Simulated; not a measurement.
**Optical response of a layer of Ba2SrP2 (model structure)**

Aim: how much light one layer of Ba2SrP2 (model structure) absorbs, and at which energies. The cell was made here by substitution or stacking, whether or not such a phase is known.

Main program and level: unnamed code; DFT, PBE, plane-wave PAW, default files, scalar-relativistic, independent-particle optical response without local fields.

## Step 1: Set-up

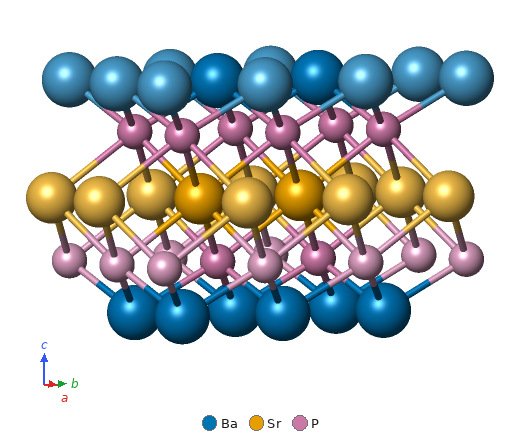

Start, viewed from the side, with the c axis up; barium blue, strontium orange, phosphorus pink. 1×2×1 cells are drawn. Some periodic images of atoms are drawn too.

The cell holds 5 atoms: 2 Ba, 1 Sr and 2 P. Its edges and angles: a = 4.263 Å, b = 4.263 Å, c = 36.834 Å, α = 90.0°, β = 90.0°, γ = 120.0°. All N replaced by P in a single layer of Ba2SrN2. Vacuum lies along c. The height across the vacuum is the one that the program set for its solve, not the one typed.

## Step 2: Relaxation

The structure was built or cut out here, so it is relaxed before any spectrum is computed.

This step: DFT, PBE, plane-wave PAW, default files, scalar-relativistic, relaxation.

input.yaml

```yaml
crystal:
  lattice:
    - [4.26264815, 0.0, 0.0]
    - [-2.13132408, 3.69156159, 0.0]
    - [0.0, 0.0, 22.00948249]
  atoms:
    - { symbol: Ba, position: [0.0, 0.0, 0.35194578] }
    - { symbol: Ba, position: [0.33333333, 0.66666667, 0.64805422] }
    - { symbol: Sr, position: [0.66666667, 0.33333333, 0.5] }
    - { symbol: P, position: [0.0, 0.0, 0.58364495] }
    - { symbol: P, position: [0.33333333, 0.66666667, 0.41635505] }
  periodic: [true, true, false]
kpoints:
  mp_grid: { grid: [7, 7, 1] }
scf:
  occupations: { method: fermi_dirac, width: 0.05 }
hamiltonian:
  xc: pbe
  pseudopotentials: { kind: paw }
output:
  forces: true
  stress: true
relax:
  f_tol: 0.02
  max_steps: 50
  cell: {}
```

The run is started by

```console
dft run input.yaml --threads 4 --pin off --max-ram 8192MiB --backend cpu --events-out ev --progress --plain --runs-dir out
```

Numbers of over 12 decimals in the logs are rounded to 6 here.

Output:

```text
Warning: crystal.periodic: the lattice vector that does not repeat stood 0.000° off the slab's normal, 22.009 Å along it as the deck builds it. The run solves the slab on a vector along the normal, 36.834 Å long, with every atom where it was (on the deck's vector they left 15.49 Å outside them, and the widest stretch free of ions among them is 1.84 Å). A fractional position that the run reports is one of the run's ce [...]
crystal.periodic: the lattice vector that does not repeat stood 0.000° off the slab's normal, 22.009 Å along it as the deck builds it. The run solves the slab on a vector along the normal, 36.834 Å long, with every atom where it was (on the deck's vector they left 15.49 Å outside them, and the widest stretch free of ions among them is 1.84 Å). A fractional position that the run reports is one of the run's cell, which [...]
Engine: dft, x86_64-unknown-linux-gnu
Pseudopotentials: kind: paw
Pseudopotential: Ba, paw, valence charge 10, recommended cutoff 420 eV (normal), Ba.paw
Pseudopotential: Sr, paw, valence charge 10, recommended cutoff 420 eV (normal), Sr.paw
Pseudopotential: P, paw, valence charge 5, recommended cutoff 420 eV (normal), P.paw
Functional definition: PBE
  parameter kappa = 0.804
  parameter beta = 0.066725
  exchange = pbe_x(kappa = kappa, mu = beta*pi^2/3)
  correlation = pbe_c(beta = beta)
Crystal: 5 atoms, lattice volume = 579.620 Å³
Basis set: ecut = 420 eV, 11289 PW (Γ), exchange–correlation on 60×60×500 points (8 copies of the dense FFT grid, shifted against one another)
Bands: 25, of which v1, the nominal top of the filled ones, is band 20 counted from 1 (19 counted from 0)
Symmetry: 12 space group operations
Space group: P-3m1 (ITA 164), of the structure as read, at distance tolerance 8.3e-5 Å
k-points: 8 of 49
Non-local potential: Ba, projectors of the file, l = 0: 3, l = 1: 2, l = 2: 2, l = 3: 2
Non-local potential: Sr, projectors of the file, l = 0: 3, l = 1: 2, l = 2: 2
Non-local potential: P, projectors of the file, l = 0: 2, l = 1: 2, l = 2: 2
PAW form: soft (Blöchl's): semilocal exchange-correlation on the pseudo side does not see the compensation charge
PAW one-centre angular grid: Ba, 194 points (default); XC on 64 Gauss nodes
PAW one-centre angular grid: Sr, 110 points (default); XC on 64 Gauss nodes
PAW one-centre angular grid: P, 110 points (default); XC on 64 Gauss nodes
Initial density: superposition of atomic densities (neutral atoms: chi_scale 0, normalization atom), corrected by the library's trained network
Initial wavefunctions: pseudopotential atomic-orbital guess
Functional: x = pbe(κ = 0.804, μ = 0.219515), c = pbe(β = 0.066725)
SCF iter   1: F=—  HF=-16958.369206 eV  |F-HF|=—  |Δ(HF+E_count)|=         —  Δρ=1.83e-3  dr2=2.23e-1  ethr=1.77e-3  ⟨swp⟩=17.4  Hψ=1909  notcnv=0
preconditioner: auto → LDOS  [metal: Δε(μ)=0.145 eV  Ē_g=10.220 eV  σ=0.050 eV  W_gap=0.48  n_scr=50 (ndim 8)  ℏωp=9.0 eV  f_vac=0.677  D(μ)=0.67/eV (n_scr^D=4)  β→1.0]
SCF iter   2: F=—  HF=-16958.457823 eV  |F-HF|=—  |Δ(HF+E_count)|=   8.86e-2  Δρ=3.23e-3  dr2=9.00e-1  ethr=5.58e-4  ⟨swp⟩=5.2  Hψ=543  notcnv=0  defer=2  recentre
preconditioner: auto → Resta (q_TF=auto, 1.747 Å⁻¹)  ε∞=1.7  [insulator: Δε(μ)=0.497 eV  Ē_g=10.400 eV  σ=0.050 eV  W_gap=0.98  n_scr=50 (ndim 8)  ℏωp=9.0 eV  f_vac=0.694  D(μ)=0.04/eV (n_scr^D=0)  ε∞_Penn≈1.7  vacuum switching on, ρ_ref=7.8e-3 e/Å³  β→0.5]
SCF iter   3: F=—  HF=-16958.349252 eV  |F-HF|=—  |Δ(HF+E_count)|=   1.09e-1  Δρ=6.96e-4  dr2=2.26e-2  ethr=5.58e-4  ⟨swp⟩=4.6  Hψ=401  notcnv=0  defer=2
SCF iter   4: F=—  HF=-16958.350494 eV  |F-HF|=—  |Δ(HF+E_count)|=   1.24e-3  Δρ=1.84e-4  dr2=7.80e-4  ethr=5.66e-5  ⟨swp⟩=3.4  Hψ=355  notcnv=0  defer=2
SCF iter   5: F=—  HF=-16958.350682 eV  |F-HF|=—  |Δ(HF+E_count)|=   1.88e-4  Δρ=7.51e-5  dr2=1.20e-4  ethr=1.95e-6  ⟨swp⟩=3.1  Hψ=425  notcnv=0  defer=2
SCF iter   6: F=—  HF=-16958.350705 eV  |F-HF|=—  |Δ(HF+E_count)|=   2.29e-5  Δρ=4.33e-5  dr2=1.06e-4  ethr=3.01e-7  ⟨swp⟩=2.8  Hψ=376  notcnv=0  defer=2
SCF iter   7: F=—  HF=-16958.350700 eV  |F-HF|=—  |Δ(HF+E_count)|=   5.38e-6  Δρ=2.05e-5  dr2=2.45e-5  ethr=2.64e-7  ⟨swp⟩=1.5  Hψ=224  notcnv=0  defer=2
SCF iter   8: F=—  HF=-16958.350374 eV  |F-HF|=—  |Δ(HF+E_count)|=   3.26e-4  Δρ=5.20e-6  dr2=1.23e-6  ethr=6.14e-8  ⟨swp⟩=1.9  Hψ=280  notcnv=0  defer=2
SCF iter   9: F=-16958.350375 eV  HF=-16958.350375 eV  |F-HF|=7.79e-9  |Δ(HF+E_count)|=   2.87e-7  Δρ=1.27e-6  dr2=1.82e-8  ethr=2.50e-10  ⟨swp⟩=5.4  Hψ=1196  notcnv=0
SCF 1 converged in 9 iterations: F = -16958.350375 eV  dr2 = 1.82e-8
  greatest PAW one-centre occupation: 0.987 electrons in one spin orbital (limit 2), on the Sr atom at site 2 (counted from 0), in its partial waves of l = 0
relax step   1: F+E_penalty+E_count = -16958.35037453 eV  Δ(F+E_penalty+E_count) = +0.000e0 eV  max|allowed force component| = 1.346e0 eV/Å  Δτ_max = 0.0000 Å  P = +9.414 N/m  Ω = 579.620 Å³  fix = [c, alpha, beta]  reactions: c +0.000 N/m  (9 SCF iters, dr2 threshold 1.00e-7 eV, accepted)
Crystal: 5 atoms, lattice volume = 605.482 Å³
Basis set: ecut = 420 eV, 11913 PW (Γ), exchange–correlation on 60×60×500 points (8 copies of the dense FFT grid, shifted against one another)
Initial density: handed on by an earlier stage of this run
Initial wavefunctions: those handed on with the density
SCF iter   1: F=—  HF=-16959.087900 eV  |F-HF|=—  |Δ(HF+E_count)|=         —  Δρ=7.42e-3  dr2=4.02e0  ethr=3.10e-3  ⟨swp⟩=12.2  Hψ=1403  notcnv=0
preconditioner: auto → LDOS  [metal: Δε(μ)=0.016 eV  Ē_g=8.228 eV  σ=0.050 eV  W_gap=0.08  n_scr=50 (ndim 8)  ℏωp=8.0 eV  f_vac=0.670  D(μ)=5.61/eV (n_scr^D=14)  β→1.0]
SCF iter   2: F=—  HF=-16958.845474 eV  |F-HF|=—  |Δ(HF+E_count)|=   2.42e-1  Δρ=2.15e-3  dr2=7.57e-2  ethr=3.10e-3  ⟨swp⟩=4.6  Hψ=447  notcnv=0
SCF iter   3: F=—  HF=-16958.844569 eV  |F-HF|=—  |Δ(HF+E_count)|=   9.06e-4  Δρ=9.46e-4  dr2=1.91e-2  ethr=1.89e-4  ⟨swp⟩=4.6  Hψ=512  notcnv=0
SCF iter   4: F=—  HF=-16958.841943 eV  |F-HF|=—  |Δ(HF+E_count)|=   2.63e-3  Δρ=3.77e-4  dr2=8.09e-3  ethr=4.77e-5  ⟨swp⟩=2.9  Hψ=393  notcnv=0
SCF iter   5: F=—  HF=-16958.841022 eV  |F-HF|=—  |Δ(HF+E_count)|=   9.20e-4  Δρ=9.25e-5  dr2=3.38e-4  ethr=2.02e-5  ⟨swp⟩=2.1  Hψ=259  notcnv=0
SCF iter   6: F=—  HF=-16958.840723 eV  |F-HF|=—  |Δ(HF+E_count)|=   3.00e-4  Δρ=3.96e-5  dr2=7.46e-5  ethr=8.46e-7  ⟨swp⟩=2.4  Hψ=323  notcnv=0
SCF iter   7: F=—  HF=-16958.840731 eV  |F-HF|=—  |Δ(HF+E_count)|=   8.03e-6  Δρ=1.44e-5  dr2=1.18e-5  ethr=1.87e-7  ⟨swp⟩=2.2  Hψ=299  notcnv=0
[...]
Crystal: 5 atoms, lattice volume = 644.754 Å³
Basis set: ecut = 420 eV, 12609 PW (Γ), exchange–correlation on 60×60×500 points (8 copies of the dense FFT grid, shifted against one another)
iter 1 solved again at ethr=7.02e-5 eV; its pass at ethr=3.10e-3 eV (dr2=2.81e-2 eV) is discarded
SCF iter   1: F=—  HF=-16959.055872 eV  |F-HF|=—  |Δ(HF+E_count)|=         —  Δρ=1.78e-3  dr2=2.88e-2  ethr=7.02e-5  ⟨swp⟩=2.6  Hψ=1704  notcnv=0
preconditioner: auto → LDOS  [insulator: Δε(μ)=0.220 eV  Ē_g=8.591 eV  σ=0.050 eV  W_gap=0.56  n_scr=62 (ndim 8)  ℏωp=7.7 eV  f_vac=0.688  D(μ)=0.71/eV (n_scr^D=4)  ε∞_Penn≈1.8  β→1.0]
SCF iter   2: F=—  HF=-16959.063436 eV  |F-HF|=—  |Δ(HF+E_count)|=   7.56e-3  Δρ=8.26e-4  dr2=2.39e-2  ethr=7.02e-5  ⟨swp⟩=3.8  Hψ=465  notcnv=0
SCF iter   3: F=—  HF=-16959.059738 eV  |F-HF|=—  |Δ(HF+E_count)|=   3.70e-3  Δρ=4.33e-4  dr2=1.71e-2  ethr=5.97e-5  ⟨swp⟩=3.8  Hψ=436  notcnv=0
SCF iter   4: F=—  HF=-16959.058373 eV  |F-HF|=—  |Δ(HF+E_count)|=   1.37e-3  Δρ=1.89e-4  dr2=9.81e-4  ethr=4.27e-5  ⟨swp⟩=1.6  Hψ=227  notcnv=0
SCF iter   5: F=—  HF=-16959.058228 eV  |F-HF|=—  |Δ(HF+E_count)|=   1.44e-4  Δρ=4.37e-5  dr2=9.05e-5  ethr=2.45e-6  ⟨swp⟩=2.9  Hψ=380  notcnv=0
SCF iter   6: F=—  HF=-16959.057921 eV  |F-HF|=—  |Δ(HF+E_count)|=   3.07e-4  Δρ=9.36e-6  dr2=8.04e-6  ethr=2.26e-7  ⟨swp⟩=2.6  Hψ=335  notcnv=0
SCF iter   7: F=-16959.057921 eV  HF=-16959.057921 eV  |F-HF|=1.57e-7  |Δ(HF+E_count)|=   1.43e-7  Δρ=3.10e-6  dr2=3.87e-7  ethr=1.25e-9  ⟨swp⟩=6.2  Hψ=1195  notcnv=0
SCF 3 converged in 7 iterations: F = -16959.057921 eV  dr2 = 3.87e-7
relax step   3: F+E_penalty+E_count = -16959.05792119 eV  Δ(F+E_penalty+E_count) = -2.172e-1 eV  max|allowed force component| = 2.247e-1 eV/Å  Δτ_max = 0.0754 Å  P = +1.760 N/m  Ω = 644.754 Å³  energy of the carried Pulay correction = -5.931e-4 eV  fix = [c, alpha, beta]  reactions: c +0.000 N/m  (7 SCF iters, dr2 threshold 5.00e-7 eV, accepted)
[...]
relax step   4: F+E_penalty+E_count = -16959.15279491 eV  Δ(F+E_penalty+E_count) = -9.487e-2 eV  max|allowed force component| = 1.292e-1 eV/Å  Δτ_max = 0.1392 Å  P = +0.153 N/m  Ω = 693.163 Å³  energy of the carried Pulay correction = -9.948e-4 eV  fix = [c, alpha, beta]  reactions: c +0.000 N/m  (7 SCF iters, dr2 threshold 5.00e-7 eV, accepted)
[...]
relax step   5: F+E_penalty+E_count = -16959.15848024 eV  Δ(F+E_penalty+E_count) = -5.685e-3 eV  max|allowed force component| = 3.103e-2 eV/Å  Δτ_max = 0.0288 Å  P = -0.055 N/m  Ω = 701.700 Å³  energy of the carried Pulay correction = -1.063e-3 eV  fix = [c, alpha, beta]  reactions: c -0.000 N/m  (6 SCF iters, dr2 threshold 5.00e-7 eV, accepted)
[...]
relax step   6: F+E_penalty+E_count = -16959.15891958 eV  Δ(F+E_penalty+E_count) = -4.393e-4 eV  max|allowed force component| = 9.583e-3 eV/Å  Δτ_max = 0.0185 Å  P = -0.038 N/m  Ω = 703.940 Å³  energy of the carried Pulay correction = -1.080e-3 eV  fix = [c, alpha, beta]  reactions: c -0.000 N/m  (7 SCF iters, dr2 threshold 6.02e-8 eV, accepted)
Basis set: ecut = 420 eV, 13737 PW (Γ), exchange–correlation on 64×64×500 points (8 copies of the dense FFT grid, shifted against one another)
Initial wavefunctions: pseudopotential atomic-orbital guess (no wavefunctions were taken with the density)
iter 1 solved again at ethr=2.50e-7 eV; its pass at ethr=3.10e-3 eV (dr2=1.00e-4 eV) is discarded
SCF iter   1: F=—  HF=-16959.165904 eV  |F-HF|=—  |Δ(HF+E_count)|=         —  Δρ=8.52e-5  dr2=5.92e-6  ethr=2.50e-7  ⟨swp⟩=5.6  Hψ=2639  notcnv=0
preconditioner: auto → LDOS  [insulator: Δε(μ)=0.311 eV  Ē_g=8.611 eV  σ=0.050 eV  W_gap=0.76  n_scr=72 (ndim 8)  ℏωp=7.4 eV  f_vac=0.698  D(μ)=0.34/eV (n_scr^D=2)  ε∞_Penn≈1.7  β→1.0]
SCF iter   2: F=—  HF=-16959.165966 eV  |F-HF|=—  |Δ(HF+E_count)|=   6.25e-5  Δρ=5.08e-6  dr2=1.19e-7  ethr=1.48e-8  ⟨swp⟩=2.8  Hψ=400  notcnv=0
SCF iter   3: F=—  HF=-16959.165967 eV  |F-HF|=—  |Δ(HF+E_count)|=   1.08e-6  Δρ=1.37e-6  dr2=2.40e-8  ethr=2.97e-10  ⟨swp⟩=2.9  Hψ=424  notcnv=0
SCF iter   4: F=—  HF=-16959.165967 eV  |F-HF|=—  |Δ(HF+E_count)|=   1.09e-9  Δρ=4.11e-7  dr2=1.68e-9  ethr=6.00e-11  ⟨swp⟩=2.1  Hψ=335  notcnv=0
SCF iter   5: F=—  HF=-16959.165967 eV  |F-HF|=—  |Δ(HF+E_count)|=   1.66e-9  Δρ=7.08e-8  dr2=9.91e-11  ethr=4.19e-12  ⟨swp⟩=2.4  Hψ=364  notcnv=0
SCF iter   6: F=-16959.165967 eV  HF=-16959.165967 eV  |F-HF|=6.91e-11  |Δ(HF+E_count)|=  3.86e-10  Δρ=2.38e-8  dr2=7.52e-12  ethr=1.00e-12  ⟨swp⟩=9.1  Hψ=1279  notcnv=0
SCF 7 converged in 6 iterations: F = -16959.165967 eV  dr2 = 7.52e-12
relax step   7: F+E_penalty+E_count = -16959.16596723 eV  Δ(F+E_penalty+E_count) = -7.048e-3 eV  max|allowed force component| = 9.631e-3 eV/Å  Δτ_max = 0.0000 Å  P = +0.045 N/m  Ω = 703.940 Å³  fix = [c, alpha, beta]  reactions: c +0.000 N/m  stress off target by 4.54e-2 N/m on what of the cell is left free  SCF on the basis re-selected at this cell (its energy is not comparable with the rows above)  (6 SCF iters)
basis re-selected at this cell: Δ(F+E_penalty+E_count) = -7.048e-3 eV, ΔP = +0.084 N/m vs the last step (what re-selecting the basis moved, of the pressure what is left beyond the Pulay correction that the steps carried, after the strain that the cell walked since its last selection, with what the two solves' SCF thresholds leave and, on support functions, any second-order correction that the steps lacked; it is no measure of the basis error at this ecutwfc). The dense FFT grid was sized anew with the basis: this SCF ran on 32×32×250 points, the steps before it on 30×30×250, so part of this shift can come from that change (see relax.cell in the input reference). [rest of the remark cut]
SCF converged after 6 iterations
Free energy (F): -16959.165967 eV
Harris-Foulkes:  -16959.165967 eV  (|F-HF|=6.91e-11)
Internal energy: -16959.161679 eV  (E = F + TS)
E sigma→0 (E₀):  -16959.163823 eV
Entropy (-TS):   -0.004289 eV (-0.858 meV/atom)
Fermi energy:    -1.583744 eV
--- Per-component energies (eV) ---
  E_band       = -534.901115
  E_kinetic    = 720.519140
  E_local      = -49407.855286  (includes V_loc(G=0)·N_el)
  E_nonlocal   = 384.454082
  E_hartree    = 24224.877007
  E_xc         = -632.111761
  E_vxc        = -554.349678  (∫ρ·V_xc dr)
  E_paw        = -14285.218019  (= ΣΔE_a)
  E_vpaw       = -127.423123  (= ΣTr[D̂ρ^β])
  E_aug_tail   = 0.000001  (compensation charges beyond the density's cutoff)
  E_ewald      = 22036.173156
  E_smearing   = -0.004289  (= −TS)
  E_closure    = 0.000000  (closes the sum)
  Σ components = -16959.165967   (vs F -16959.165967, Δ=0.00e0)
--- Forces (eV/Å), atoms counted from 1 ---
  atom   1  Ba    -0.00000000     0.00000000     0.00963108
  atom   2  Ba     0.00000000    -0.00000000    -0.00963108
  atom   3  Sr    -0.00000000     0.00000000     0.00000000
  atom   4  P      0.00000000    -0.00000000     0.00703552
  atom   5  P     -0.00000000     0.00000000    -0.00703552
  max |Σ_I F_I| component: 2.60e-18 eV/Å
--- 2D stress c σ (N/m, compression-positive) ---
        0.045431       0.000000      -0.000000
        0.000000       0.045431       0.000000
       -0.000000       0.000000       0.000000
  P = ½ c Tr σ = 0.0454 N/m
--- Relaxed structure (6 steps of the walk, 6 accepted, 1 SCFs on fresh bases) ---
  F+E_penalty+E_count = -16959.16596723 eV   max|allowed force component| = 9.631e-3 eV/Å   (the final SCF, on the basis selected at the relaxed cell)
  cell:  # Å, volume = 703.9400 Å³
    - [4.697597, 3.181307777562386e-9, 0]
    - [-2.348799, 4.068239, 0]
    - [0, 0, 36.834387]
  atoms:
    - { symbol: Ba, position: [4.97302116611084e-19, -1.0853579250276223e-17, 0.211643] }
    - { symbol: Ba, position: [0.333333, 0.666667, 0.385882] }
    - { symbol: Sr, position: [0.666667, 0.333333, 0.298763] }
    - { symbol: P, position: [0, -1.1068280467644552e-17, 0.348927] }
    - { symbol: P, position: [0.333333, 0.666667, 0.248599] }
```

Elapsed: 14 s, on 4 threads of Intel Xeon Platinum 8488C (Sapphire Rapids), shared host; peak memory 1.1 GiB; 52 s of CPU time.

With the open boundary the program solves in a cell lengthened to 36.8 Å along the normal; volumes below are of that cell.

Relaxation path:

| step | energy less that of the first step (eV) | largest force component (eV/Å) | volume (Å³) |
| --- | --- | --- | --- |
| 1 | 0.0000 | 1.3462 | 579.62 |
| 2 | -0.4904 | 0.4834 | 605.48 |
| 3 | -0.7075 | 0.2247 | 644.75 |
| 4 | -0.8024 | 0.1292 | 693.16 |
| 5 | -0.8081 | 0.0310 | 701.70 |
| 6 | -0.8085 | 0.0096 | 703.94 |
| 7* | -0.8156 | 0.0096 | 703.94 |

Relaxation steps marked * repeat the geometry before them on a plane-wave basis chosen anew for their cell, so energy and pressure can jump there.

Forces are held to the 12 operations that the run works with; a distortion that breaks them can't arise in this run.

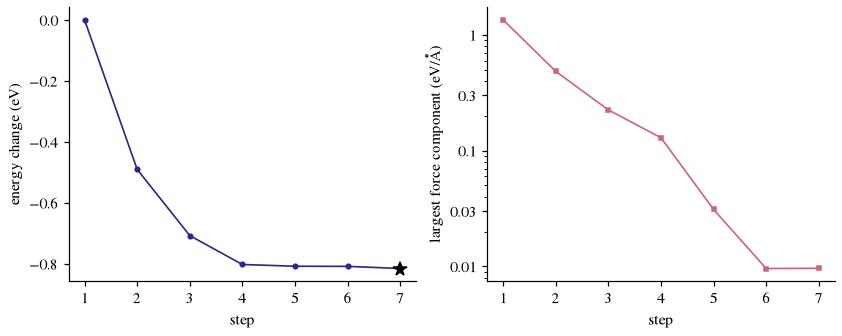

Energy and largest force along the relaxation. Stars mark steps on a basis chosen anew.

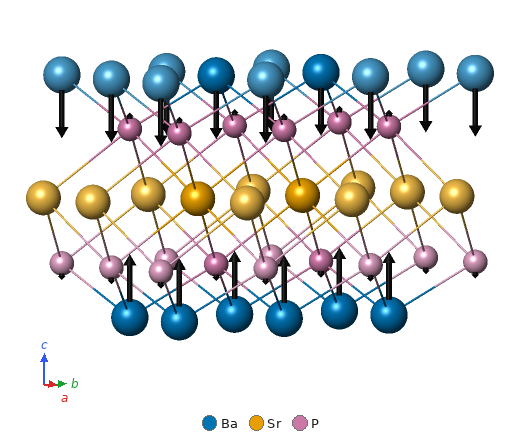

Displacements in the relaxation, exaggerated, measured against the changing cell; the longest in the cell stands for 0.05 Å. 1×2×1 cells are drawn. Some periodic images of atoms are drawn too.

| cell as run | before | after | change |
| --- | --- | --- | --- |
| a (Å) | 4.263 | 4.698 | +10.2 % |
| b (Å) | 4.263 | 4.698 | +10.2 % |

The atoms that moved most (Å, along periodic axes as changes of fractional coordinates times the final cell, across vacuum about the mean position):

```
atom     dx     dy      dz  length
 Ba1  0.000  0.000   0.050   0.050
 Ba2  0.000  0.000  -0.050   0.050
  P4  0.000  0.000   0.007   0.007
  P5  0.000  0.000  -0.007   0.007
```

The relaxation ends with a largest force component of 0.0096 eV/Å.

(Part 1 of 2 ends here.)

[Logs are printed without paths, hosts, clocks, repeated set-up lines and the standing remarks that a program may print on its own settings, such as how far it seeks lower states.]

[Hosts, paths, dates, database ids (printed as entryN), source tags and the programs' standing remarks are cut or masked in the printed files.]
